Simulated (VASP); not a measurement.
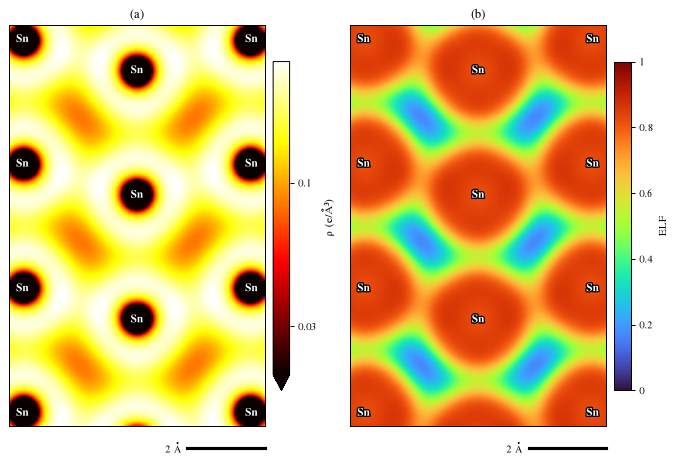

Sn. (a) valence charge density (pseudo); (b) ELF on the (010) plane of the conventional cell.

Space group I4₁/amd; a structure from a database of computed crystals, not necessarily the ambient phase.

Level of theory: VASP 6.6.1, VASP Kohn-Sham DFT of a periodic cell, PBE, VASP PAW PBE potentials, minimal.

The density is the valence pseudo-density of a PAW calculation; it isn't the true density close to the nuclei.

Question: Describe what can be read from this map.

Answer:
- Atoms in the plane: Sn.
- Sn–Sn (3.05 Å): ρ is about 0.23 e/Å³ halfway; the ELF is about 0.70 at the midpoint.
- Sn–Sn (3.20 Å): ρ at the midpoint is about 0.17 e/Å³; the ELF is about 0.55 at the midpoint.
- Between the atoms the lowest density in this plane is 0.08 e/Å³.

The PBE single point behind this (2 atoms in its input) took 20 s of wall time on one MPI rank of AMD EPYC 9R45 (Zen 5). The host was shared with other jobs, which can slow a run.
